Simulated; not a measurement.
# Charge states of Al_H in AlH₃

Al on an H site (Al_H) in AlH₃ (Fd3̄m), in a supercell of 64 atoms. The total energies were computed with PBEsol. Zero on the horizontal axis is the valence edge.

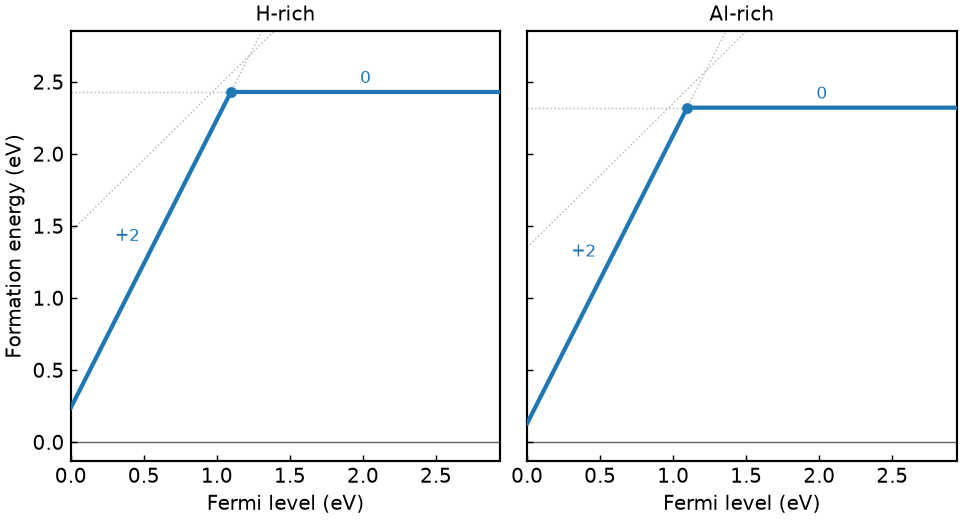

From the valence edge to the conduction edge the lowest charge state goes +2 → 0. The transition level is ε(+2/0) = 1.10 eV above the valence edge. +1 is never the lowest state: the defect goes from +2 straight to 0, which is called negative-U behaviour. Going from H-rich to Al-rich conditions lowers all formation energies by 0.11 eV and leaves the transition levels where they are. Dotted lines continue the other charge states. Each limit is set by that element alone; where another compound of these elements is stable, the true range is narrower. Charge states from +2 to −2 were run. In charge states −1 and −2 carriers would sit in a band of the host, so they are left out. The corrections for finite cell size reach 1.26 eV. The gap of 2.94 eV is that of PBEsol, which is as a rule too small; with a hybrid functional levels can move by several tenths of an eV too. The host's structure is taken as given; whether AlH₃ has it at room conditions isn't tested.

Measured cost of this study's runs, whether or not they are used above, all on 4 threads of Arm Neoverse V1, shared host:

| run | level | formula | atoms | charge | k-mesh | cutoff | runs | wall time |
| --- | --- | --- | --- | --- | --- | --- | --- | --- |
| relaxation of atoms | PBEsol | Al17H47 | 64 | -2 to +2 | 1×1×1 | 420 eV | 3 | 41 to 56 s each |
| relaxation of atoms | PBEsol, spin-polarised | Al17H47 | 64 | -2 to +1 | 1×1×1 | 420 eV | 3 | 74 to 97 s each |
| relaxation of atoms | PBEsol | AlH3 | 64 | 0 | 1×1×1 | 420 eV | 1 | 5.3 s |
| SCF and bands | PBEsol | AlH3 | 16 | 0 | 6×6×6 | 420 eV | 2 | 8.2 to 8.6 s each |
| SCF, from a saved state | PBEsol | Al17H47 | 64 | -2 to +2 | 2×2×2 | 420 eV | 8 | 15 to 21 s each |
| SCF and fields at the nuclei, from a saved state | PBEsol, spin-polarised | Al17H47 | 64 | -2 to +1 | 2×2×2 | 420 eV | 3 | 45 to 61 s each |
| SCF | PBEsol | AlH3 | 64 | 0 | 2×2×2 | 420 eV | 1 | 6.6 s |
| place-levels (post-processing) | PBEsol | Al17H47 | 64 | 0 | – | – | 1 | 0.8 s |

Each time is that of one step. Some steps read the files of earlier runs, which need not all be listed here.
